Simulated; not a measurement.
# Single-point calculation, with input and output: TiRu

TiRu (Pm-3m, 2 atoms in the cell), computed with DFT, HSE06, plane waves, PAW, no spin polarisation (unnamed code).

The structure derives from an entry of the Crystallography Open Database. The geometry comes from this level: r2SCAN. Figures and captions count atoms from 1; the log counts them from 0 in places.

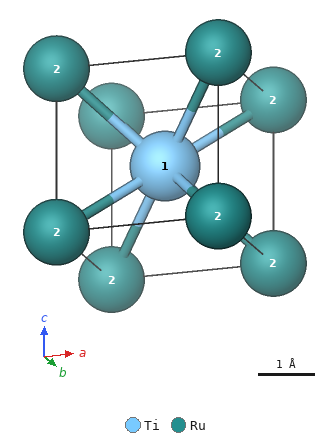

**Figure 1.** The structure as given in the input (ball-and-stick view of the cell of the calculation, seen at an oblique angle; atoms are numbered from 1 in the order of the input). Near neighbours in the crystal (not all of them lie inside the picture): Ti has 8 Ru at 2.66 Å; Ru has 8 Ti at 2.66 Å.

Key numbers:

```tsv
quantity	value
outcome	converged
space group (tolerance 0.01 Å)	Pm-3m (221)
electrons treated	28
free energy	−8381.2968 eV
Fermi energy	19.564 eV
band gap	none (metallic)
pressure	−2.10 GPa
largest force (length of the vector)	under 0.001 eV/Å
hardware	1 thread of an Arm (aarch64) CPU, shared host
wall time	35 s
peak memory	1.2 GiB
```

Remarks:

The program warns: the exchange loop's threshold is looser than advised for the stress; the SCF threshold is looser than advised for the printed stress.

The input:
```yaml
crystal:
  lattice:
    - [3.0658035373, 0.0, 0.0]
    - [0.0, 3.0658035373, 0.0]
    - [0.0, 0.0, 3.0658035373]
  atoms:
    - { symbol: Ti, position: [0.5, 0.5, 0.5] }
    - { symbol: Ru, position: [0.0, 0.0, 0.0] }
kpoints:
  mp_grid: { grid: [6, 6, 6] }
hamiltonian:
  xc: hse06
scf:
  occupations: { method: fermi_dirac, width: 0.02 }
  n_extra_bands: 4
output:
  forces: true
  stress: true
  eigenvalues: true
  write_density: true
  write_potential: true
  elf: true
  volumetric_format: npy
```

Launch command:
```bash
dft run input.yaml --threads 1 --pin off --max-ram 2304MiB --backend cpu --events-out ev --progress --plain --runs-dir out
```

Log:
```
Warning: output.stress: scf.convergence.dr2_threshold = 1e-7 eV (the SCF's general default) is looser than the 2e-10 eV advised for a printed stress (1e-10 eV for each atom of the cell: 2). What an SCF threshold leaves in a stress goes as its square root, and in the free energy as the threshold itself, and one threshold admits the most on a small cell: of the crystals measured, under no hybrid functional and no lock of the moments, on runs that ended without the residual-converged pass, on stresses that held no estimate of that error, the worst erred by over 100 MPa in a component at 1e-7 eV an atom and by under 5 at 1e-10. Set scf.convergence.dr2_threshold to 2e-10 eV or tighter. The threshold is an SCF's pass mark: one that does not reach it within its budget of iterations ends unconverged, or closes short of it on a stop that the run arms, and scf.convergence.dr2_threshold's page says what that costs each kind of run
Warning: output.stress: scf.exx.energy_threshold = 1e-6 eV is looser than the 2e-8 eV advised for a stress under a hybrid functional (1e-8 eV for each atom of the cell: 2). Every SCF of the exchange loop can meet its threshold on dr2 while the loop round them stops early: no threshold on dr2 bounds what that leaves in the stress. Set scf.exx.energy_threshold to 2e-8 eV or tighter. The threshold is the loop's pass mark: a loop that does not reach it within its budget of cycles ends unconverged, and scf.exx.energy_threshold's page has the law
scf.n_extra_bands = 4 over 14 filled bands (N_el = 28.0): the run solves 18 bands
Engine: dft, aarch64-unknown-linux-gnu
Pseudopotentials: kind: paw
Pseudopotential: Ti, paw, valence charge 12, recommended cutoff 420 eV (normal), Ti.paw
Pseudopotential: Ru, paw, valence charge 16, recommended cutoff 420 eV (normal), Ru.paw
Functional definition: HSE06
  parameter a = 0.25
  parameter omega = 0.11/bohr
  exchange = pbe_x - a*pbe_x_sr(omega) + a*exact_x_sr(omega)
  correlation = pbe_c
Crystal: 2 atoms, lattice volume = 28.816 Å³
Basis set: ecut = 420 eV, 587 PW (Γ), exchange–correlation on 48×48×48 points (8 copies of the dense FFT grid, shifted against one another)
Bands: 18, of which v1, the nominal top of the filled ones, is band 14 counted from 1 (13 counted from 0)
Symmetry: 48 space group operations
Space group: Pm-3m (ITA 221), of the structure as read, at distance tolerance 3.1e-5 Å
k-points: 20 of 216
Non-local potential: Ti, projectors of the file, l = 0: 3, l = 1: 2, l = 2: 3, l = 3: 1
Non-local potential: Ru, projectors of the file, l = 0: 3, l = 1: 2, l = 2: 2, l = 3: 1
PAW form: soft (Blöchl's): semilocal exchange-correlation on the pseudo side does not see the compensation charge
PAW frozen core: Ti, regenerated for the run's functional, and the local potential with it (the file was generated under x = pbe(κ = 0.804, μ = 0.2195149727645171), c = pbe(β = 0.06672455060314922))
PAW frozen core: Ru, regenerated for the run's functional, and the local potential with it (the file was generated under x = pbe(κ = 0.804, μ = 0.2195149727645171), c = pbe(β = 0.06672455060314922))
PAW one-centre angular grid: Ti, 590 points (default); XC on 64 Gauss nodes
PAW one-centre angular grid: Ru, 590 points (default); XC on 64 Gauss nodes
Initial density: superposition of atomic densities (neutral atoms: chi_scale 0, normalization atom), corrected by the library's trained network
Initial wavefunctions: pseudopotential atomic-orbital guess
Functional: x = pbe(κ = 0.804, μ = 0.2195149727645171), c = pbe(β = 0.06672455060314922), warm-up for x = pbe(κ = 0.804, μ = 0.2195149727645171) + 0.25 (exact − pbe) at short range (hse, ω = 0.20786987370883472 Å⁻¹), c = pbe(β = 0.06672455060314922); HSE06 as pw.x's `hse` composes it (authors' and Libxc's form: `xc: wpbeh`)
SCF iter   1: F=—  HF=-8379.826367 eV  |F-HF|=—  |Δ(HF+E_count)|=         —  Δρ=1.04e-2  dr2=4.74e-2  ethr=1.77e-3  ⟨swp⟩=4.3  Hψ=1311  notcnv=0
preconditioner: auto → none  [insulator: Δε(μ)=0.057 eV  Ē_g=4.436 eV  σ=0.020 eV  W_gap=0.56  n_scr=6 (ndim 8)  ℏωp=24.0 eV  f_vac=0.000  D(μ)=1.75/eV (n_scr^D=18)]
SCF iter   2: F=—  HF=-8379.822544 eV  |F-HF|=—  |Δ(HF+E_count)|=   3.82e-3  Δρ=4.22e-3  dr2=7.49e-3  ethr=1.69e-4  ⟨swp⟩=2.1  Hψ=723  notcnv=0
iter 3 solved again at ethr=5.83e-7 eV; its pass at ethr=2.68e-5 eV (dr2=1.63e-4 eV) is discarded
SCF iter   3: F=—  HF=-8379.822376 eV  |F-HF|=—  |Δ(HF+E_count)|=   1.68e-4  Δρ=9.63e-4  dr2=1.63e-4  ethr=5.83e-7  ⟨swp⟩=3.0  Hψ=1576  notcnv=0
SCF iter   4: F=—  HF=-8379.822341 eV  |F-HF|=—  |Δ(HF+E_count)|=   3.46e-5  Δρ=4.37e-4  dr2=3.69e-5  ethr=5.83e-7  ⟨swp⟩=3.4  Hψ=770  notcnv=0
SCF iter   5: F=—  HF=-8379.822344 eV  |F-HF|=—  |Δ(HF+E_count)|=   2.90e-6  Δρ=1.99e-4  dr2=1.96e-5  ethr=1.32e-7  ⟨swp⟩=4.3  Hψ=738  notcnv=0
SCF iter   6: F=—  HF=-8379.822342 eV  |F-HF|=—  |Δ(HF+E_count)|=   1.75e-6  Δρ=1.04e-4  dr2=5.36e-6  ethr=7.00e-8  ⟨swp⟩=2.0  Hψ=641  notcnv=0
SCF iter   7: F=—  HF=-8379.822342 eV  |F-HF|=—  |Δ(HF+E_count)|=   3.56e-7  Δρ=1.75e-5  dr2=1.41e-7  ethr=1.91e-8  ⟨swp⟩=3.8  Hψ=690  notcnv=0
SCF iter   8: F=—  HF=-8379.822342 eV  |F-HF|=—  |Δ(HF+E_count)|=   5.54e-9  Δρ=5.15e-6  dr2=1.15e-8  ethr=5.03e-10  ⟨swp⟩=4.3  Hψ=746  notcnv=0
SCF iter   9: F=—  HF=-8379.822342 eV  |F-HF|=—  |Δ(HF+E_count)|=  6.22e-10  Δρ=1.77e-6  dr2=1.46e-9  ethr=4.11e-11  ⟨swp⟩=3.0  Hψ=681  notcnv=0
SCF iter  10: F=-8379.822342 eV  HF=-8379.822342 eV  |F-HF|=1.09e-11  |Δ(HF+E_count)|=  3.64e-12  Δρ=2.08e-7  dr2=1.38e-11  ethr=5.20e-12  ⟨swp⟩=4.2  Hψ=717  notcnv=0
SCF 1 converged in 10 iterations: F = -8379.822342 eV  dr2 = 1.38e-11
  greatest PAW one-centre occupation: 0.999 electrons in one spin orbital (limit 2), on the Ti atom at site 0 (counted from 0), in its partial waves of l = 0
Initial density: handed on by an earlier stage of this run
Initial wavefunctions: those handed on with the density
Functional: x = pbe(κ = 0.804, μ = 0.2195149727645171) + 0.25 (exact − pbe) at short range (hse, ω = 0.20786987370883472 Å⁻¹), c = pbe(β = 0.06672455060314922); HSE06 as pw.x's `hse` composes it (authors' and Libxc's form: `xc: wpbeh`)
Exchange kernel: α = 0.2500, screened, ω = 0.2079 Å⁻¹, Wigner–Seitz truncation, v(0) = 1043.1988 eV·Å³, q-mesh 6×6×6, nearest image of the exchange supercell L = 18.39 Å, pair-density grid 15×15×15, without the augmentation charges, whose exchange is taken in its separable form by FFT convolution over the k-point mesh (sized by the pseudopotential files, 24×24×24 at the most), smooth part of the exact exchange by density-matrix convolution
Frozen-core exchange: fock
iter 1 solved again at ethr=1.76e-3 eV; its pass at ethr=1.00e-1 eV (dr2=4.92e-1 eV) is discarded
SCF iter   1: F=—  HF=-8381.411091 eV  |F-HF|=—  |Δ(HF+E_count)|=         —  Δρ=4.09e-2  dr2=7.84e-1  ethr=1.76e-3  ⟨swp⟩=4.2  Hψ=1644  notcnv=0
eigensolver tolerance schedule calibrated: the retry pair's looser diagonalisation under-reported the residual by θ = 0.36 (0.20/decade); ethr = c·dr2/N_el runs at the constant in force after the calibration composes with the one it found (an armed cap, an earlier calibration), c = 2.4e-2
preconditioner: auto → none  [insulator: Δε(μ)=0.355 eV  Ē_g=6.010 eV  σ=0.020 eV  W_gap=0.50  n_scr=6 (ndim 8)  ℏωp=24.0 eV  f_vac=0.000  D(μ)=0.70/eV (n_scr^D=6)]
SCF iter   2: F=—  HF=-8381.836275 eV  |F-HF|=—  |Δ(HF+E_count)|=   4.25e-1  Δρ=8.35e-2  dr2=3.40e0  ethr=6.58e-4  ⟨swp⟩=4.7  Hψ=1191  notcnv=0  recentre
SCF iter   3: F=—  HF=-8381.320988 eV  |F-HF|=—  |Δ(HF+E_count)|=   5.15e-1  Δρ=1.55e-2  dr2=9.71e-2  ethr=6.58e-4  ⟨swp⟩=4.6  Hψ=1188  notcnv=0
SCF iter   4: F=—  HF=-8381.299447 eV  |F-HF|=—  |Δ(HF+E_count)|=   2.15e-2  Δρ=5.53e-3  dr2=8.72e-3  ethr=8.02e-5  ⟨swp⟩=4.3  Hψ=1112  notcnv=0
SCF iter   5: F=—  HF=-8381.297439 eV  |F-HF|=—  |Δ(HF+E_count)|=   2.01e-3  Δρ=1.69e-3  dr2=3.19e-4  ethr=7.20e-6  ⟨swp⟩=4.2  Hψ=1024  notcnv=0
SCF iter   6: F=—  HF=-8381.297514 eV  |F-HF|=—  |Δ(HF+E_count)|=   7.47e-5  Δρ=5.30e-4  dr2=7.56e-5  ethr=2.19e-7  ⟨swp⟩=4.3  Hψ=850  notcnv=0
SCF iter   7: F=-8381.297538 eV  HF=-8381.297542 eV  |F-HF|=3.54e-6  |Δ(HF+E_count)|=   2.80e-5  Δρ=1.26e-4  dr2=4.45e-6  ethr=5.13e-8  ⟨swp⟩=4.5  Hψ=957  notcnv=0
SCF 2 stopped early in 7 iterations: F = -8381.297538 eV  dr2 = 4.45e-6
hybrid outer 1: dexx = +5.821e-2 eV, tail = 1.37e-4 eV
Exchange kernel: α = 0.2500, screened, ω = 0.2079 Å⁻¹, Wigner–Seitz truncation, v(0) = 1043.1988 eV·Å³, q-mesh 6×6×6, nearest image of the exchange supercell L = 18.39 Å, pair-density grid 15×15×15, without the augmentation charges, whose exchange is taken in its separable form by FFT convolution over the k-point mesh (sized by the pseudopotential files, 24×24×24 at the most), smooth part of the exact exchange by density-matrix convolution
Frozen-core exchange: fock
SCF iter   1: F=—  HF=-8381.296758 eV  |F-HF|=—  |Δ(HF+E_count)|=         —  Δρ=1.54e-4  dr2=7.06e-6  ethr=2.45e-6  ⟨swp⟩=3.5  Hψ=913  notcnv=0
preconditioner: auto → none  [insulator: Δε(μ)=0.344 eV  Ē_g=5.662 eV  σ=0.020 eV  W_gap=0.50  n_scr=6 (ndim 8)  ℏωp=24.0 eV  f_vac=0.000  D(μ)=0.70/eV (n_scr^D=6)]
SCF iter   2: F=—  HF=-8381.296763 eV  |F-HF|=—  |Δ(HF+E_count)|=   4.45e-6  Δρ=2.06e-4  dr2=1.66e-5  ethr=2.38e-8  ⟨swp⟩=4.0  Hψ=890  notcnv=0
SCF iter   3: F=—  HF=-8381.296761 eV  |F-HF|=—  |Δ(HF+E_count)|=   1.61e-6  Δρ=5.55e-5  dr2=7.99e-7  ethr=2.38e-8  ⟨swp⟩=3.8  Hψ=761  notcnv=0
SCF iter   4: F=—  HF=-8381.296761 eV  |F-HF|=—  |Δ(HF+E_count)|=   4.92e-8  Δρ=1.44e-5  dr2=1.93e-8  ethr=2.75e-9  ⟨swp⟩=3.8  Hψ=727  notcnv=0
SCF iter   5: F=-8381.296761 eV  HF=-8381.296761 eV  |F-HF|=4.39e-9  |Δ(HF+E_count)|=   8.83e-9  Δρ=5.33e-6  dr2=5.96e-9  ethr=6.82e-11  ⟨swp⟩=4.3  Hψ=1074  notcnv=0
SCF 3 converged in 5 iterations: F = -8381.296761 eV  dr2 = 5.96e-9
  Residual-converged pass: ⟨swp⟩=2.8  Hψ=664  notcnv=0  max |occ|·‖R‖ = 2.4e-6 eV (tolerance 2.4e-6 eV)  dr2=6.00e-9  dr2_onsite=6.02e-10  max |Δocc| = 7.4e-15
```

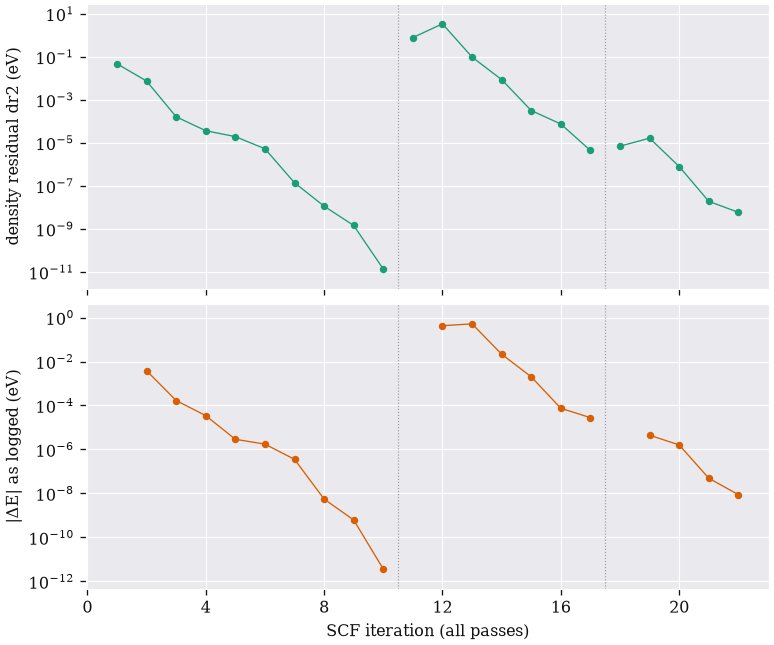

**Figure 2.** Convergence of the self-consistent field: density residual dr2 and size of the energy change against the SCF iteration. The run starts with a semilocal functional; after that each stretch between dotted lines is one SCF of the hybrid functional between two exact rebuilds of the exchange operator by the outer loop. Early passes are stopped at a loose threshold. The passes take 10, 7 and 5 iterations.

```
hybrid outer 2: dexx = +4.059e-6 eV, tail = 7.89e-8 eV, Δε = 6.25e-3 eV (about 1.67e-4 eV left of the loop's levels)
hybrid SCF converged: 2 outer / 12 inner (+10 warm-up), last move |dexx| = 4.06e-6 eV, tail = 7.89e-8 eV
Stability not checked: this state was not tested for a lower state beside it, because the functional holds exact exchange (a hybrid, or Hartree-Fock), whose exchange loop this test does not read (fock_operator; see scf.lower_state_search)
Free energy (F): -8381.296761 eV
Frozen-core exchange: fock
Harris-Foulkes:  -8381.296761 eV  (|F-HF|=4.39e-9)
Internal energy: -8381.295985 eV  (E = F + TS)
E sigma→0 (E₀):  -8381.296373 eV
Entropy (-TS):   -0.000776 eV (-0.388 meV/atom)
Fermi energy:    19.563555 eV
--- Per-component energies (eV) ---
  E_band       = -277.059960
  E_kinetic    = 788.116155
  E_local      = -2058.075839  (includes V_loc(G=0)·N_el)
  E_nonlocal   = 344.002239
  E_hartree    = 731.083571
  E_xc         = -232.765151
  E_vxc        = -289.309182  (∫ρ·V_xc dr)
  E_exx        = -94.457561  (= α·E_x^exact, valence–valence)
  E_paw        = -4470.076732  (= ΣΔE_a)
  E_vpaw       = -335.046995  (= ΣTr[D̂ρ^β])
  E_aug_tail   = -0.000063  (compensation charges beyond the density's cutoff)
  E_ewald      = -3388.460292
  E_core_change = -0.662314  (= ΣΔE_core)
  E_smearing   = -0.000776  (= −TS)
  E_closure    = 0.000000  (closes the sum)
  Σ components = -8381.296761   (vs F -8381.296761, Δ=0.00e0)
--- Forces (eV/Å), atoms counted from 1 ---
  atom   1  Ti     0.00000000    -0.00000000     0.00000000
  atom   2  Ru    -0.00000000     0.00000000     0.00000000
  max |Σ_I F_I| component: 2.01e-29 eV/Å
--- Stress (GPa, compression-positive) ---
       -2.096612       0.000000       0.000000
       -0.000000      -2.096612       0.000000
        0.000000       0.000000      -2.096612
  P = ⅓ Tr σ = -2.0966 GPa (-20.966 kbar)
--- Band table (eV; the first three rows and the last of 20) ---
  k-point 0: bands = ["-57.8911", "-42.9535", "-26.4223", "-26.4223", "-26.4223", "-17.4126", "-17.4126", "-17.4126", "10.8446", "13.5800", "13.5800", "17.1288", "17.1288", "17.1288", "21.5945", "21.5945", "23.1162", "23.1162"]
  k-point 1: bands = ["-57.8875", "-42.9492", "-26.4655", "-26.4161", "-26.4161", "-17.4827", "-17.4153", "-17.4153", "11.4761", "13.9069", "14.0298", "17.0253", "17.0253", "17.3343", "20.9779", "21.7763", "22.1511", "22.1511"]
  k-point 2: bands = ["-57.8802", "-42.9406", "-26.5519", "-26.4037", "-26.4037", "-17.6211", "-17.4205", "-17.4205", "13.0317", "14.7674", "14.9919", "16.8502", "16.8502", "17.8252", "19.5638", "20.7924", "20.7924", "22.0239"]
  k-point 19: bands = ["-57.8497", "-42.8870", "-26.5724", "-26.5724", "-26.5724", "-17.6369", "-17.6369", "-17.6369", "14.8023", "14.8023", "14.8023", "17.4543", "17.4543", "17.4543", "20.3987", "20.3987", "23.0754", "23.0754"]
```

File rho_z.tsv:
```
# z_ang	rho[e/angstrom^3]
# format = dft-planar-average/11
# lattice	3.065803537	0.000000000	0.000000000
# lattice	0.000000000	3.065803537	0.000000000
# lattice	0.000000000	0.000000000	3.065803537
# sites	2
# site	22	1.532901769	1.532901769	1.532901769
# site	44	0.000000000	0.000000000	0.000000000
0.000000	1.519524e0
0.127742	1.484674e0
0.255484	1.361671e0
0.383225	1.140929e0
0.510967	8.745107e-1
0.638709	6.444537e-1
0.766451	5.147518e-1
0.894193	5.191077e-1
1.021935	6.487499e-1
1.149676	8.512385e-1
1.277418	1.052292e0
1.405160	1.189702e0
1.532902	1.236733e0
1.660644	1.189702e0
1.788385	1.052292e0
1.916127	8.512385e-1
2.043869	6.487499e-1
2.171611	5.191077e-1
2.299353	5.147518e-1
2.427094	6.444537e-1
2.554836	8.745107e-1
2.682578	1.140929e0
2.810320	1.361671e0
2.938062	1.484674e0
```

File v_z.tsv:
```
# z_ang	v_es[eV]	v_tot[eV]
# format = dft-planar-average/11
# xc	hse06
# density_cutoff_ev	1680
# datasets	Ti=:simpson_from_first_knot:soft:fock:shift=0	Ru=:simpson_from_first_knot:soft:fock:shift=0
# lattice	3.065803537	0.000000000	0.000000000
# lattice	0.000000000	3.065803537	0.000000000
# lattice	0.000000000	0.000000000	3.065803537
# sites	2
# site	22	1.532901769	1.532901769	1.532901769
# site	44	0.000000000	0.000000000	0.000000000
0.000000	6.522711e-1	-1.084413e1
0.127742	1.286027e0	-1.016643e1
0.255484	3.029972e0	-8.283176e0
0.383225	5.487705e0	-5.560498e0
0.510967	8.165031e0	-2.459090e0
0.638709	1.039621e1	2.191821e-1
0.766451	1.165352e1	1.758631e0
0.894193	1.183360e1	2.033149e0
1.021935	1.123416e1	1.352669e0
1.149676	1.041543e1	3.665236e-1
1.277418	9.709564e0	-4.681943e-1
1.405160	9.239086e0	-1.005066e0
1.532902	9.074317e0	-1.188857e0
1.660644	9.239086e0	-1.005066e0
1.788385	9.709564e0	-4.681943e-1
1.916127	1.041543e1	3.665236e-1
2.043869	1.123416e1	1.352669e0
2.171611	1.183360e1	2.033149e0
2.299353	1.165352e1	1.758631e0
2.427094	1.039621e1	2.191821e-1
2.554836	8.165031e0	-2.459090e0
2.682578	5.487705e0	-5.560498e0
2.810320	3.029972e0	-8.283176e0
2.938062	1.286027e0	-1.016643e1
```

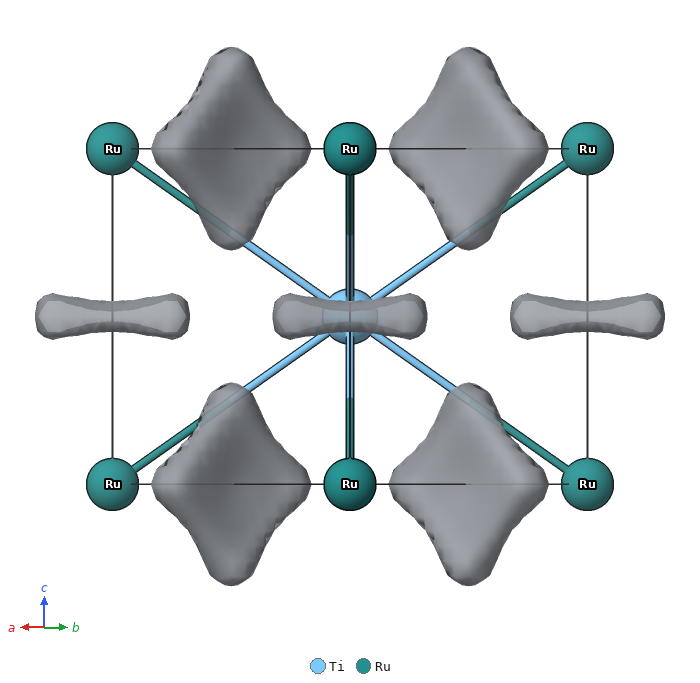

**Figure 3.** Isosurface of the ELF at 0.45 (grey), seen along [110]. Core shells and regions of very low density are left out. Sticks mark near contacts. The outline is the cell set on symmetry axes. Values along the shortest contacts: Ti–Ru (2.66 Å): the ELF is about 0.30 at the midpoint. Core electrons are frozen (PAW), so the fields are smoothed inside the atomic spheres.

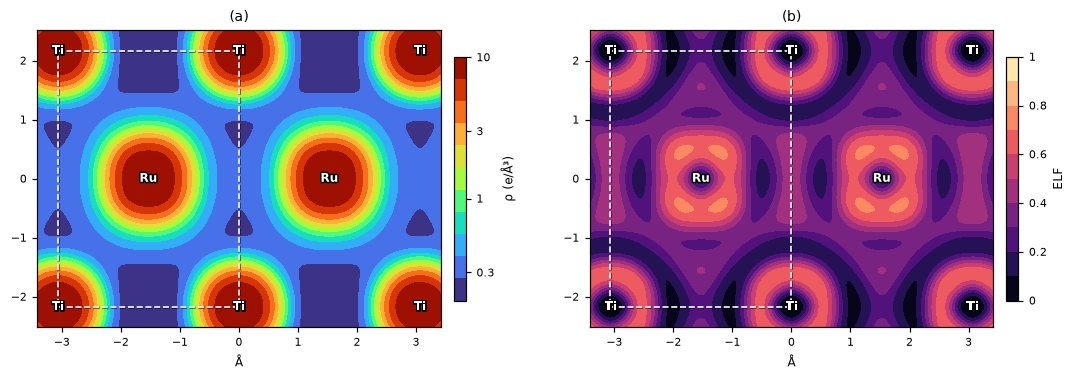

**Figure 4.** (a) valence electron density; (b) ELF on the (011) plane of the conventional cell. The plane passes through Ti and Ru nuclei. Ti–Ru (2.66 Å): the density is about 0.35 e/Å³ at the midpoint; the ELF is about 0.30 at the midpoint. Away from the nuclei the density in this plane falls to 0.19 e/Å³ at its lowest. The strong features right at Ti and Ru lie inside the PAW spheres (semicore, d or f shells) and say nothing about bonding.
